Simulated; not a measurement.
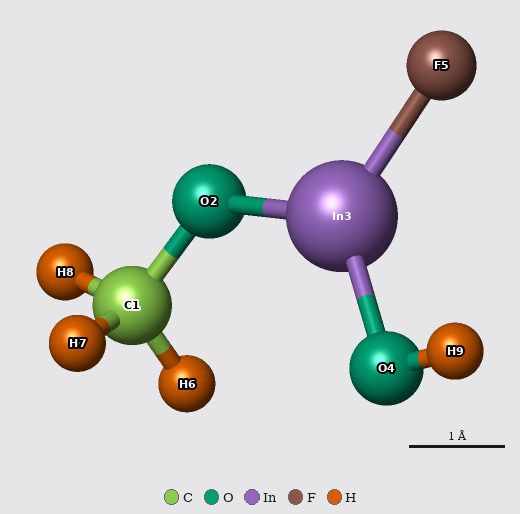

*The structure as given in the input (ball-and-stick view, seen at a tilt; atoms are numbered from 1 in the order of the input). Sticks mark near contacts.*

Bond lengths as drawn: C–H 1.09 to 1.10 Å, C–O 1.41 Å, F–In 1.94 Å, H–O 0.96 Å and In–O 1.96 to 1.97 Å.

**Molecular dynamics, with input and output: CH₄FInO₂ (part 1 of 3)**

- system: CH₄FInO₂
- method: RKS BLYP/def2-SVP

The geometry comes from this level: PBE0-D4/def2-TZVP. Figures and captions count atoms from 1; the log counts them from 0 in places.

## Input file
```yaml
crystal:
  periodic: [false, false, false]
  atoms:
    - {symbol: C, position_ang: [-0.713165, 0.107745, 1.570870]}
    - {symbol: O, position_ang: [-0.087301, 0.996267, 0.670552]}
    - {symbol: In, position_ang: [0.589326, 0.401894, -1.066276]}
    - {symbol: O, position_ang: [0.531703, -1.422672, -1.801509]}
    - {symbol: F, position_ang: [1.416904, 1.736412, -2.208629]}
    - {symbol: H, position_ang: [-1.637305, -0.322123, 1.166263]}
    - {symbol: H, position_ang: [-0.059496, -0.718071, 1.876242]}
    - {symbol: H, position_ang: [-0.973302, 0.678076, 2.467482]}
    - {symbol: H, position_ang: [0.932647, -1.457528, -2.674995]}
basis:
  gaussian: {orbitals: def2-SVP}
hamiltonian: {xc: {name: BLYP}}
md: {timestep: 2 fs, n_steps: 50, ensemble: nvt_langevin, temperature: 700, initial_velocities: maxwell_boltzmann, friction: 0.01, seed: 641}
```

Launched with:
```bash
dft run in.yaml --threads 4 --pin off --events-out ev --progress --plain --max-ram 10444MiB
```

## The program's output
```
Functional definition: BLYP
  name "BLYP"
  cite "Becke, Phys. Rev. A 38, 3098 (1988) doi:10.1103/PhysRevA.38.3098"
  cite "Lee, Yang & Parr, Phys. Rev. B 37, 785 (1988) doi:10.1103/PhysRevB.37.785"
  parameter beta = 0.0042
  parameter a = 0.04918
  parameter b = 0.132
  parameter c = 0.2533
  parameter d = 0.349
  exchange = b88_x(beta = beta)
  correlation = lyp_c(a = a, b = b, c = c, d = d)
1140 factors; their error is unknown
mean field evaluation 1: about -13060.9249 eV, gradient 9.5e1 eV
mean field evaluation 2: about -12948.5079 eV, gradient 2.3e2 eV
mean field evaluation 4: about -13076.8751 eV, gradient 3.3e1 eV
mean field evaluation 8: about -13078.6677 eV, gradient 6.5e-1 eV
mean field evaluation 16: about -13078.6276 eV, gradient 1.1e-3 eV
mean field -13078.62757933 eV, -480.6306985284 hartree, gradient 3.8e-5 eV, S^2 0.000000; 0 other end points of the search recorded, 0 dependent functions left out
the calculation of the forces begins
reference -13078.62793880 eV, -480.6307117385 hartree; 28, 28 occupied and 74, 74 virtual orbitals, 1140 factors
md step     0: t =     0.00 fs  T =   622.2 K  F+E_penalty+E_count = -13078.62757933 eV  E_kin = 0.723856 eV  (28 SCF iters)
these checks for a lower state are left out or cut short: starts, cluster_reference, orbital_swaps, neighbouring_geometries, increment
1140 factors; their error is unknown
mean field -13078.44072651 eV, -480.6238318138 hartree, gradient 1.1e-5 eV, S^2 0.000000; 0 other end points of the search recorded, 0 dependent functions left out
the calculation of the forces begins
reference -13078.44108984 eV, -480.6238451659 hartree; 28, 28 occupied and 74, 74 virtual orbitals, 1140 factors
md step     1: t =     2.00 fs  T =   544.4 K  F+E_penalty+E_count = -13078.44072651 eV  E_kin = 0.633280 eV  (31 SCF iters)
[... from here on the SCF iterations and repeated set-up lines of each step are left out, up to the last step ...]
md step     2: t =     4.00 fs  T =   443.0 K  F+E_penalty+E_count = -13078.29435173 eV  E_kin = 0.515394 eV  (31 SCF iters)
md step     3: t =     6.00 fs  T =   390.7 K  F+E_penalty+E_count = -13078.28702310 eV  E_kin = 0.454497 eV  (31 SCF iters)
md step     4: t =     8.00 fs  T =   464.4 K  F+E_penalty+E_count = -13078.24392889 eV  E_kin = 0.540227 eV  (31 SCF iters)
md step     5: t =    10.00 fs  T =   426.6 K  F+E_penalty+E_count = -13078.28612757 eV  E_kin = 0.496275 eV  (31 SCF iters)
md step     6: t =    12.00 fs  T =   524.1 K  F+E_penalty+E_count = -13078.41900806 eV  E_kin = 0.609682 eV  (32 SCF iters)
md step     7: t =    14.00 fs  T =   598.4 K  F+E_penalty+E_count = -13078.44035632 eV  E_kin = 0.696134 eV  (32 SCF iters)
md step     8: t =    16.00 fs  T =   601.9 K  F+E_penalty+E_count = -13078.41187522 eV  E_kin = 0.700225 eV  (32 SCF iters)
md step     9: t =    18.00 fs  T =   696.2 K  F+E_penalty+E_count = -13078.41064256 eV  E_kin = 0.809862 eV  (32 SCF iters)
md step    10: t =    20.00 fs  T =   587.9 K  F+E_penalty+E_count = -13078.17755926 eV  E_kin = 0.683960 eV  (32 SCF iters)
md step    11: t =    22.00 fs  T =   587.0 K  F+E_penalty+E_count = -13078.29414090 eV  E_kin = 0.682824 eV  (32 SCF iters)
md step    12: t =    24.00 fs  T =   550.6 K  F+E_penalty+E_count = -13078.11909089 eV  E_kin = 0.640555 eV  (32 SCF iters)
md step    13: t =    26.00 fs  T =   617.3 K  F+E_penalty+E_count = -13078.16362904 eV  E_kin = 0.718101 eV  (33 SCF iters)
md step    14: t =    28.00 fs  T =   677.3 K  F+E_penalty+E_count = -13078.15473321 eV  E_kin = 0.787886 eV  (31 SCF iters)
md step    15: t =    30.00 fs  T =   633.4 K  F+E_penalty+E_count = -13078.15025210 eV  E_kin = 0.736900 eV  (33 SCF iters)
md step    16: t =    32.00 fs  T =   635.3 K  F+E_penalty+E_count = -13078.13611562 eV  E_kin = 0.739046 eV  (34 SCF iters)
md step    17: t =    34.00 fs  T =   599.7 K  F+E_penalty+E_count = -13078.09519812 eV  E_kin = 0.697628 eV  (32 SCF iters)
md step    18: t =    36.00 fs  T =   624.6 K  F+E_penalty+E_count = -13078.01091047 eV  E_kin = 0.726656 eV  (33 SCF iters)
md step    19: t =    38.00 fs  T =   669.0 K  F+E_penalty+E_count = -13078.01350427 eV  E_kin = 0.778228 eV  (34 SCF iters)
md step    20: t =    40.00 fs  T =   698.1 K  F+E_penalty+E_count = -13078.05910457 eV  E_kin = 0.812182 eV  (33 SCF iters)
md step    21: t =    42.00 fs  T =   627.5 K  F+E_penalty+E_count = -13077.80834170 eV  E_kin = 0.729972 eV  (32 SCF iters)
md step    22: t =    44.00 fs  T =   609.2 K  F+E_penalty+E_count = -13077.81758692 eV  E_kin = 0.708677 eV  (33 SCF iters)
md step    23: t =    46.00 fs  T =   638.1 K  F+E_penalty+E_count = -13077.86877718 eV  E_kin = 0.742272 eV  (33 SCF iters)
md step    24: t =    48.00 fs  T =   687.3 K  F+E_penalty+E_count = -13077.99862727 eV  E_kin = 0.799584 eV  (33 SCF iters)
md step    25: t =    50.00 fs  T =   761.7 K  F+E_penalty+E_count = -13078.02371622 eV  E_kin = 0.886074 eV  (34 SCF iters)
md step    26: t =    52.00 fs  T =   793.3 K  F+E_penalty+E_count = -13078.14193065 eV  E_kin = 0.922885 eV  (33 SCF iters)
md step    27: t =    54.00 fs  T =   545.0 K  F+E_penalty+E_count = -13077.73366447 eV  E_kin = 0.633963 eV  (33 SCF iters)
md step    28: t =    56.00 fs  T =   694.8 K  F+E_penalty+E_count = -13077.96554884 eV  E_kin = 0.808241 eV  (33 SCF iters)
md step    29: t =    58.00 fs  T =   484.6 K  F+E_penalty+E_count = -13077.63113663 eV  E_kin = 0.563772 eV  (33 SCF iters)
md step    30: t =    60.00 fs  T =   500.1 K  F+E_penalty+E_count = -13077.69825919 eV  E_kin = 0.581793 eV  (32 SCF iters)
md step    31: t =    62.00 fs  T =   667.0 K  F+E_penalty+E_count = -13077.95102062 eV  E_kin = 0.775946 eV  (30 SCF iters)
md step    32: t =    64.00 fs  T =   790.4 K  F+E_penalty+E_count = -13077.93804614 eV  E_kin = 0.919521 eV  (32 SCF iters)
md step    33: t =    66.00 fs  T =   862.3 K  F+E_penalty+E_count = -13077.95855168 eV  E_kin = 1.003158 eV  (31 SCF iters)
md step    34: t =    68.00 fs  T =   974.1 K  F+E_penalty+E_count = -13078.15367350 eV  E_kin = 1.133239 eV  (32 SCF iters)
md step    35: t =    70.00 fs  T =   800.1 K  F+E_penalty+E_count = -13077.85567448 eV  E_kin = 0.930773 eV  (32 SCF iters)
md step    36: t =    72.00 fs  T =   926.9 K  F+E_penalty+E_count = -13078.02139831 eV  E_kin = 1.078331 eV  (31 SCF iters)
md step    37: t =    74.00 fs  T =   784.1 K  F+E_penalty+E_count = -13077.83536734 eV  E_kin = 0.912191 eV  (30 SCF iters)
md step    38: t =    76.00 fs  T =   631.0 K  F+E_penalty+E_count = -13077.60621321 eV  E_kin = 0.734104 eV  (32 SCF iters)
md step    39: t =    78.00 fs  T =   793.3 K  F+E_penalty+E_count = -13077.79643317 eV  E_kin = 0.922920 eV  (32 SCF iters)
md step    40: t =    80.00 fs  T =   903.3 K  F+E_penalty+E_count = -13077.89077822 eV  E_kin = 1.050805 eV  (31 SCF iters)
md step    41: t =    82.00 fs  T =  1028.7 K  F+E_penalty+E_count = -13077.97489572 eV  E_kin = 1.196752 eV  (32 SCF iters)
md step    42: t =    84.00 fs  T =  1251.5 K  F+E_penalty+E_count = -13078.17613153 eV  E_kin = 1.455930 eV  (32 SCF iters)
md step    43: t =    86.00 fs  T =  1274.5 K  F+E_penalty+E_count = -13078.15779617 eV  E_kin = 1.482732 eV  (33 SCF iters)
md step    44: t =    88.00 fs  T =  1118.0 K  F+E_penalty+E_count = -13077.83459602 eV  E_kin = 1.300622 eV  (33 SCF iters)
md step    45: t =    90.00 fs  T =   812.8 K  F+E_penalty+E_count = -13077.54709923 eV  E_kin = 0.945518 eV  (32 SCF iters)
md step    46: t =    92.00 fs  T =   565.4 K  F+E_penalty+E_count = -13077.28230951 eV  E_kin = 0.657783 eV  (33 SCF iters)
md step    47: t =    94.00 fs  T =   810.4 K  F+E_penalty+E_count = -13077.52078489 eV  E_kin = 0.942793 eV  (33 SCF iters)
md step    48: t =    96.00 fs  T =   910.8 K  F+E_penalty+E_count = -13077.64031096 eV  E_kin = 1.059576 eV  (33 SCF iters)
md step    49: t =    98.00 fs  T =  1249.3 K  F+E_penalty+E_count = -13078.04474010 eV  E_kin = 1.453305 eV  (33 SCF iters)
these checks for a lower state are left out or cut short: starts, cluster_reference, orbital_swaps, neighbouring_geometries, increment
1140 factors; their error is unknown
mean field -13077.91231741 eV, -480.6044131376 hartree, gradient 7.7e-6 eV, S^2 0.000000; 0 other end points of the search recorded, 0 dependent functions left out
the calculation of the forces begins
reference -13077.91268124 eV, -480.6044265079 hartree; 28, 28 occupied and 74, 74 virtual orbitals, 1140 factors
1140 factors; their error is unknown
mean field evaluation 416: about -13077.9123 eV, gradient 8.4e-6 eV
mean field -13077.91231741 eV, -480.6044131376 hartree, gradient 8.4e-6 eV, S^2 0.000000; 1 other end points of the search recorded, 0 dependent functions left out
the calculation of the forces begins
reference -13077.91268124 eV, -480.6044265079 hartree; 28, 28 occupied and 74, 74 virtual orbitals, 1140 factors
md step    50: t =   100.00 fs  T =  1155.5 K  F+E_penalty+E_count = -13077.91231741 eV  E_kin = 1.344250 eV  (29 SCF iters)
```

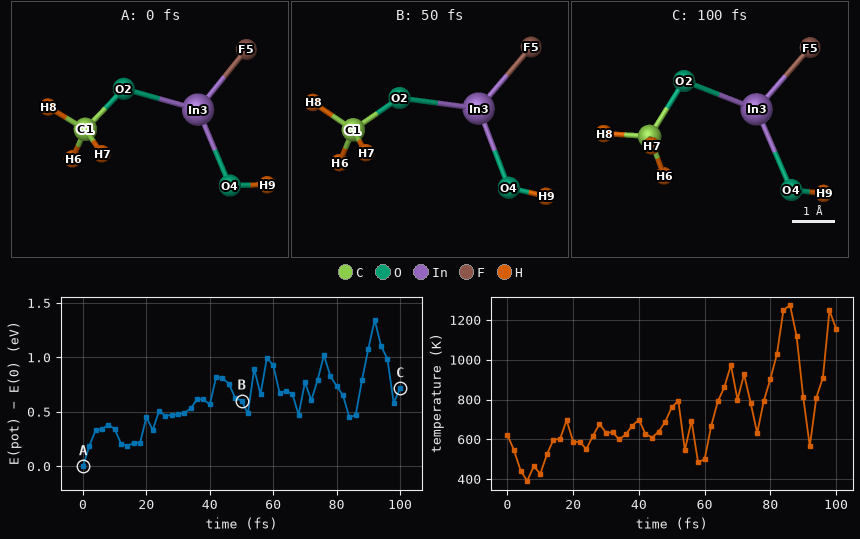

*Frames of the molecular dynamics (ball-and-stick, seen at a tilt) above the curves, on which the letters mark them.*

The trajectory kept here has 51 frames over 100 fs. The temperature starts at 622 K, ranges from 391 to 1275 K and averages 850 K over the second half. The potential energy ends 0.715 eV above its first value. After an unweighted best fit of the last frame on the first, the root-mean-square displacement is 0.46 Å, and H8 has moved furthest (0.78 Å).

```
Total energy: -13077.91268124 eV, -480.6044265079 hartree
Atom 0 at    -0.123058    -0.374553     1.543134 Å, force    -1.153792     1.540186     0.648081 eV/Å
Atom 1 at     0.095540     1.018732     0.788581 Å, force    -0.371799    -3.148458     0.629644 eV/Å
Atom 2 at     0.492970     0.510213    -1.168847 Å, force     0.747228    -0.161843    -0.315653 eV/Å
Atom 3 at     1.097602    -1.347743    -1.923880 Å, force    -0.893592     0.631881     4.617312 eV/Å
Atom 4 at     0.930730     2.091367    -2.315240 Å, force    -0.165321    -0.208204     0.040353 eV/Å
Atom 5 at    -0.238722    -1.265357     0.920158 Å, force     0.086123    -0.144147    -0.976918 eV/Å
Atom 6 at     0.770281    -0.642614     2.192196 Å, force    -0.786537     0.766795    -0.089881 eV/Å
Atom 7 at    -1.182690    -0.364303     2.094868 Å, force     2.132549     0.444407    -0.511119 eV/Å
Atom 8 at     1.204371    -1.350638    -2.829489 Å, force     0.405141     0.279382    -4.041820 eV/Å
Dipole moment:    -0.241465    -0.563150     0.069848 e Å
```

## Trajectory as extended XYZ (Å, eV, eV/Å), 49 of the 51 frames kept, from step=0 to step=50
```
9
Properties=species:S:1:pos:R:3:forces:R:3 step=0 time_fs=0.0 energy=-13078.62758 temperature=622.2
C    -0.7132    0.1077    1.5709    0.0450   0.0191  -0.0921
O    -0.0873    0.9963    0.6706   -0.1123   0.8088   0.6436
In    0.5893    0.4019   -1.0663    0.0869   0.0178  -0.1861
O     0.5317   -1.4227   -1.8015   -0.4261  -1.1079   0.3902
F     1.4169    1.7364   -2.2086    0.4260   0.7226  -0.5705
H    -1.6373   -0.3221    1.1663   -0.5266  -0.2649  -0.1381
H    -0.0595   -0.7181    1.8762    0.2991  -0.4701   0.2328
H    -0.9733    0.6781    2.4675   -0.1669   0.2675   0.5185
H     0.9326   -1.4575   -2.6750    0.3749   0.0071  -0.7983
9
Properties=species:S:1:pos:R:3:forces:R:3 step=1 time_fs=2.0 energy=-13078.44073 temperature=544.4
C    -0.7064    0.1107    1.5692    0.5545  -2.2879   0.9349
O    -0.1028    0.9796    0.6986    0.7741   1.2194  -0.6939
In    0.5884    0.4029   -1.0695   -0.0219   0.2536   0.1519
O     0.5516   -1.4111   -1.8049    0.6075  -1.8008  -2.2259
F     1.4099    1.7418   -2.2079    0.4339   0.7885  -0.5731
H    -1.6437   -0.3150    1.1792   -0.3893  -0.4017  -0.1303
H    -0.0288   -0.7898    1.9507   -0.9415   1.2373  -0.5474
H    -0.9782    0.6954    2.4342   -0.2887   0.4246   1.1506
H     0.9398   -1.5456   -2.7512   -0.7285   0.5670   1.9331
9
Properties=species:S:1:pos:R:3:forces:R:3 step=2 time_fs=4.0 energy=-13078.29435 temperature=443.0
C    -0.6970    0.1037    1.5704   -0.8373  -2.5227   2.6511
O    -0.1160    0.9639    0.7229    1.4915   1.5679  -1.7793
In    0.5874    0.4046   -1.0725   -0.0959   0.3618   0.3578
O     0.5743   -1.4018   -1.8129    0.4191  -2.0894  -1.9546
F     1.4046    1.7484   -2.2081    0.4232   0.8129  -0.5550
H    -1.6627   -0.3324    1.1914    0.1995  -0.1787   0.0771
H    -0.0318   -0.8272    1.9985   -1.0588   1.6802  -0.8060
H    -0.9951    0.7374    2.4468    0.0295  -0.4701   0.2544
H     0.9264   -1.6172   -2.7511   -0.5708   0.8381   1.7545
9
Properties=species:S:1:pos:R:3:forces:R:3 step=3 time_fs=6.0 energy=-13078.28702 temperature=390.7
C    -0.6894    0.0885    1.5801   -2.3362  -1.7721   3.2556
O    -0.1258    0.9520    0.7409    1.8883   1.6567  -2.3761
In    0.5866    0.4069   -1.0764   -0.1808   0.2801   0.5173
O     0.5980   -1.3974   -1.8250   -0.6833  -1.2371   1.1807
F     1.4010    1.7551   -2.2078    0.4175   0.8294  -0.5516
H    -1.6703   -0.3609    1.2046    0.4944   0.0562   0.1854
H    -0.0785   -0.8141    2.0132   -0.3798   1.1473  -0.5711
H    -1.0141    0.7653    2.4649    0.2496  -1.0956  -0.3592
H     0.8924   -1.6582   -2.6900    0.5303   0.1350  -1.2810
9
Properties=species:S:1:pos:R:3:forces:R:3 step=4 time_fs=8.0 energy=-13078.24393 temperature=464.4
C    -0.6878    0.0682    1.6028   -3.5668   0.4168   2.0760
O    -0.1322    0.9447    0.7530    1.9256   1.3259  -2.3075
In    0.5855    0.4102   -1.0810   -0.2568   0.1461   0.6516
O     0.6200   -1.3983   -1.8358   -0.9922  -0.6545   2.4777
F     1.3980    1.7636   -2.2078    0.4044   0.8279  -0.5430
H    -1.6489   -0.3864    1.2175    0.1238   0.0549   0.0922
H    -0.1551   -0.7695    2.0184    1.3046  -0.8052   0.3532
H    -1.0281    0.7530    2.4728    0.2166  -1.0523  -0.3306
H     0.8762   -1.6874   -2.6808    0.8408  -0.2597  -2.4696
9
Properties=species:S:1:pos:R:3:forces:R:3 step=5 time_fs=10.0 energy=-13078.28613 temperature=426.6
C    -0.6947    0.0501    1.6336   -3.0956   1.5275   0.4043
O    -0.1352    0.9414    0.7621    1.6375   0.8258  -1.8011
In    0.5837    0.4140   -1.0856   -0.3147   0.0936   0.7619
O     0.6381   -1.4018   -1.8409   -0.0371  -1.6972  -0.6369
F     1.3950    1.7750   -2.2081    0.3746   0.7989  -0.5086
H    -1.6152   -0.4077    1.2310   -0.5648  -0.1701  -0.1197
H    -0.1804   -0.7606    2.0330    2.1942  -1.9183   0.8688
H    -1.0288    0.7000    2.4791   -0.0754  -0.3502   0.2953
H     0.8892   -1.7212   -2.7500   -0.1187   0.8900   0.7361
```

Run time: the run behind this (9 atoms in its input) needed 54 s (wall time) on 4 threads of Arm Neoverse V1. The host was shared, so the time is rough. The program was a development build.
